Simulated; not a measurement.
# Zn: single-point calculation

- system: Zn (8 atoms in the cell)
- method: DFT PBE, scalar-relativistic, plane waves, PAW, no spin polarisation

The structure derives from a Materials Project entry. It belongs to a series of runs on one base structure; here: band edges of the strained film's bulk. Figures and captions count atoms from 1; the log counts them from 0 in places.

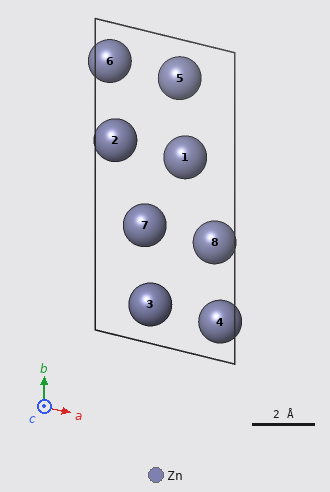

**Figure 1.** The structure (spheres-only view of the cell of the calculation, along the c axis; atoms are numbered from 1 in the order of the input).

### The input
```yaml
crystal:
  lattice:
    - [5.4700927625, -2.91677e-05, -0.0032947744]
    - [-5.83354e-05, 10.9384728681, -0.1936854605]
    - [-1.368759868, -0.9514898751, 2.0856559351]
  atoms:
    - { symbol: Zn, position: [0.6448919435, 0.6250291351, 0.5794330544] }
    - { symbol: Zn, position: [0.1448919435, 0.6250291351, 0.5794330544] }
    - { symbol: Zn, position: [0.3948919435, 0.1250291351, 0.5794330544] }
    - { symbol: Zn, position: [0.8948919435, 0.1250291351, 0.5794330544] }
    - { symbol: Zn, position: [0.6051080565, 0.8749708649, 0.4205669456] }
    - { symbol: Zn, position: [0.1051080565, 0.8749708649, 0.4205669456] }
    - { symbol: Zn, position: [0.3551080565, 0.3749708649, 0.4205669456] }
    - { symbol: Zn, position: [0.8551080565, 0.3749708649, 0.4205669456] }
basis:
  ecutwfc: 420
kpoints:
  mp_grid: { grid: [7, 4, 17] }
hamiltonian:
  xc: pbe
scf:
  occupations: { method: gaussian, width: 0.1 }
output:
  forces: true
  stress: true
  eigenvalues: true
```

Machine: 8 threads of Intel Xeon @ 2.50GHz (Skylake/Cascade Lake), 32 GiB of memory available, shared host.

Command:
```bash
dft run input.yaml --threads 8 --pin off --max-ram 20480MiB --backend cpu --events-out ev --progress --plain --runs-dir out
```

### What the program printed
```
Engine: dft, x86_64-unknown-linux-gnu
Pseudopotentials: kind: paw
Pseudopotential: Zn, paw, valence charge 12, recommended cutoff 420 eV (normal), Zn.paw
Functional definition: PBE
  parameter kappa = 0.804
  parameter beta = 0.06672455060314922
  exchange = pbe_x(kappa = kappa, mu = beta*pi^2/3)
  correlation = pbe_c(beta = beta)
Crystal: 8 atoms, lattice volume = 123.737 Å³
Basis set: ecut = 420 eV, 2419 PW (Γ), exchange–correlation on 80×150×36 points (8 copies of the dense FFT grid, shifted against one another)
Bands: 58, of which v1, the nominal top of the filled ones, is band 48 counted from 1 (47 counted from 0)
Symmetry: 8 space group operations
Space group: P-1 (ITA 2), of the structure as read, at distance tolerance 5.0e-5 Å
k-points: 239 of 476
Non-local potential: Zn, projectors of the file, l = 0: 2, l = 1: 2, l = 2: 3, l = 3: 1
PAW form: soft (Blöchl's): semilocal exchange-correlation on the pseudo side does not see the compensation charge
PAW one-centre angular grid: Zn, 590 points (default); XC on 64 Gauss nodes
Initial density: superposition of atomic densities (neutral atoms: chi_scale 0, normalization atom), corrected by the library's trained network
Initial wavefunctions: pseudopotential atomic-orbital guess
Functional: x = pbe(κ = 0.804, μ = 0.2195149727645171), c = pbe(β = 0.06672455060314922)
SCF iter   1: F=—  HF=-26552.197534 eV  |F-HF|=—  |Δ(HF+E_count)|=         —  Δρ=9.36e-4  dr2=6.05e-4  ethr=1.77e-3  ⟨swp⟩=9.1  Hψ=60067  notcnv=0  defer=111
preconditioner: auto → Kerker (q_TF=auto, 2.615 Å⁻¹)  [metal: Δε(μ)=0.008 eV  Ē_g=10.746 eV  σ=0.100 eV  W_gap=0.05  n_scr=32 (ndim 8)  ℏωp=32.7 eV  f_vac=0.000  D(μ)=1.79/eV (n_scr^D=8)]
SCF iter   2: F=—  HF=-26552.199085 eV  |F-HF|=—  |Δ(HF+E_count)|=   1.55e-3  Δρ=5.33e-4  dr2=2.24e-4  ethr=6.30e-7  ⟨swp⟩=2.7  Hψ=29705  notcnv=0  defer=138
SCF iter   3: F=—  HF=-26552.199214 eV  |F-HF|=—  |Δ(HF+E_count)|=   1.28e-4  Δρ=3.21e-4  dr2=8.85e-5  ethr=2.34e-7  ⟨swp⟩=2.0  Hψ=23884  notcnv=0  defer=138
SCF iter   4: F=—  HF=-26552.199228 eV  |F-HF|=—  |Δ(HF+E_count)|=   1.43e-5  Δρ=5.24e-5  dr2=2.44e-6  ethr=9.22e-8  ⟨swp⟩=2.1  Hψ=24489  notcnv=0  defer=138
SCF iter   5: F=—  HF=-26552.199229 eV  |F-HF|=—  |Δ(HF+E_count)|=   6.41e-7  Δρ=1.57e-5  dr2=1.82e-7  ethr=2.54e-9  ⟨swp⟩=2.0  Hψ=24502  notcnv=0  defer=138
SCF iter   6: F=-26552.199229 eV  HF=-26552.199229 eV  |F-HF|=3.36e-9  |Δ(HF+E_count)|=   4.35e-8  Δρ=3.00e-6  dr2=5.26e-9  ethr=1.04e-10  ⟨swp⟩=9.6  Hψ=69652  notcnv=0
SCF 1 converged in 6 iterations: F = -26552.199229 eV  dr2 = 5.26e-9
  greatest PAW one-centre occupation: 0.981 electrons in one spin orbital (limit 2), on the Zn atom at site 7 (counted from 0), in its partial waves of l = 2
```

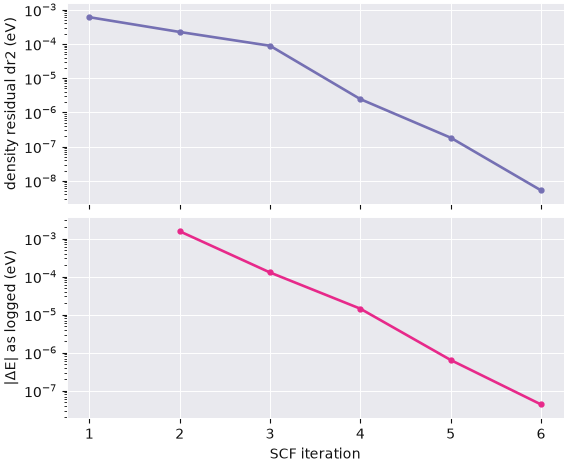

**Figure 2.** Convergence of the self-consistent field: density residual dr2 and size of the energy change against the SCF iteration. The residual falls at every step.

```
SCF converged after 6 iterations
Free energy (F): -26552.199229 eV
Harris-Foulkes:  -26552.199229 eV  (|F-HF|=3.36e-9)
Internal energy: -26552.190256 eV  (E = F + TS)
E sigma→0 (E₀):  -26552.194742 eV
Entropy (-TS):   -0.008973 eV (-1.122 meV/atom)
Fermi energy:    10.789037 eV
--- Per-component energies (eV) ---
  E_band       = 370.512919
  E_kinetic    = 1046.261555
  E_local      = -12375.245951  (includes V_loc(G=0)·N_el)
  E_nonlocal   = 4885.320961
  E_hartree    = 5184.820851
  E_xc         = -1100.582044
  E_vxc        = -419.420902  (∫ρ·V_xc dr)
  E_paw        = -14599.579246  (= ΣΔE_a)
  E_vpaw       = -3136.034664  (= ΣTr[D̂ρ^β])
  E_aug_tail   = -0.002968  (compensation charges beyond the density's cutoff)
  E_ewald      = -9593.183415
  E_smearing   = -0.008973  (= −TS)
  E_closure    = 0.000000  (closes the sum)
  Σ components = -26552.199229   (vs F -26552.199229, Δ=0.00e0)
--- Forces (eV/Å), atoms counted from 1 ---
  atom   1  Zn     0.00031424    -0.00031709    -0.00039817
  atom   2  Zn     0.00031424    -0.00031709    -0.00039817
  atom   3  Zn     0.00031424    -0.00031709    -0.00039817
  atom   4  Zn     0.00031424    -0.00031709    -0.00039817
  atom   5  Zn    -0.00031424     0.00031709     0.00039817
  atom   6  Zn    -0.00031424     0.00031709     0.00039817
  atom   7  Zn    -0.00031424     0.00031709     0.00039817
  atom   8  Zn    -0.00031424     0.00031709     0.00039817
  max |Σ_I F_I| component: 2.17e-19 eV/Å
--- Stress (GPa, compression-positive) ---
       -3.104558       0.164726       0.000453
        0.164726      -1.618105       0.008982
        0.000453       0.008982      -0.007922
  P = ⅓ Tr σ = -1.5769 GPa (-15.769 kbar)
--- Band table (eV; the first three rows and the last of 239) ---
  k-point 0: bands = ["0.5299", "1.8099", "1.8130", "2.3088", "2.4876", "2.4876", "2.5023", "2.5023", "2.7752", "2.7752", "2.9607", "2.9607", "2.9775", "3.1242", "3.1292", "3.1329", "3.1768", "3.2495", "3.2528", "3.2567", "3.2650", "3.2701", "3.3057", "3.3910", "3.3910", "3.4627", "3.4627", "3.5338", "3.5482", "3.6475", "3.6653", "3.6727", "3.6869", "3.6904", "3.6904", "3.7392", "3.7686", "3.7746", "3.7746", "3.9150", "3.9150", "3.9308", "3.9308", "7.2969", "7.8888", "8.2211", "8.2211", "8.6697", "8.6697", "11.7983", "11.7983", "11.9526", "11.9526", "15.5433", "15.5463", "17.7760", "17.7760", "18.5347"]
  k-point 1: bands = ["0.6567", "1.6798", "2.0785", "2.3521", "2.5085", "2.5233", "2.5372", "2.5433", "2.7848", "2.8013", "2.9029", "2.9893", "3.0391", "3.1045", "3.1491", "3.1498", "3.1614", "3.1999", "3.2433", "3.2444", "3.2465", "3.2912", "3.3178", "3.3868", "3.3919", "3.4345", "3.5250", "3.5298", "3.5394", "3.6334", "3.6441", "3.6704", "3.6832", "3.6979", "3.7099", "3.7237", "3.7404", "3.7814", "3.8155", "3.8737", "3.8800", "3.8930", "3.8966", "6.9107", "7.5800", "7.8566", "8.5433", "9.2790", "9.3409", "11.0295", "11.6265", "12.2263", "13.3238", "14.5344", "16.6805", "16.7854", "18.1318", "18.2427"]
  k-point 2: bands = ["1.0310", "1.7320", "2.3906", "2.4739", "2.5957", "2.6067", "2.6447", "2.6450", "2.8209", "2.8598", "2.8768", "3.0169", "3.0312", "3.1173", "3.1888", "3.2059", "3.2085", "3.2161", "3.2210", "3.2369", "3.2517", "3.2539", "3.2664", "3.3464", "3.3660", "3.3963", "3.4604", "3.5044", "3.5525", "3.5781", "3.5845", "3.5958", "3.5995", "3.6789", "3.6821", "3.6895", "3.7405", "3.7416", "3.7450", "3.7791", "3.8356", "3.8485", "4.3252", "6.5659", "6.9721", "7.6092", "9.1767", "9.6723", "10.3099", "11.5936", "11.7204", "12.9026", "13.7581", "14.4557", "15.9569", "18.0924", "18.2463", "18.5146"]
  k-point 238: bands = ["1.5526", "2.3378", "2.5368", "2.5764", "2.6080", "2.6335", "2.6686", "2.6790", "2.9077", "2.9200", "2.9339", "2.9930", "2.9978", "3.0120", "3.0605", "3.0933", "3.0955", "3.1822", "3.1831", "3.2444", "3.2761", "3.3469", "3.4213", "3.4283", "3.4359", "3.4545", "3.4602", "3.4639", "3.5124", "3.5186", "3.5235", "3.5467", "3.6134", "3.6265", "3.6419", "3.6826", "3.7032", "3.7091", "3.7426", "3.7581", "3.7594", "3.8801", "4.3009", "4.5202", "4.7147", "6.8246", "7.6974", "8.4015", "9.6283", "12.7453", "14.7444", "15.1287", "15.1381", "15.2200", "17.6299", "17.8867", "18.7174", "20.0144"]
```

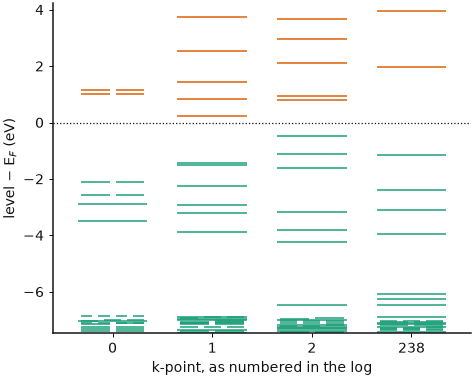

**Figure 3.** Kohn–Sham levels near the Fermi level (dotted) at the few k-points that the log prints; levels within 0.02 eV of each other stand side by side. The system is metallic on the full mesh.

### Summary

| quantity | value |
| --- | --- |
| outcome | converged |
| space group (tolerance 0.01 Å) | C2/m (12) |
| electrons treated | 96 |
| free energy | −26552.1992 eV |
| Fermi energy | 10.789 eV |
| gap on the k-point mesh | none (metallic) |
| pressure | −1.58 GPa |
| largest force (length of the vector) | 0.001 eV/Å |
| wall time | 15 s (CPU time 1.9 min) |
| peak memory | 1.5 GiB |
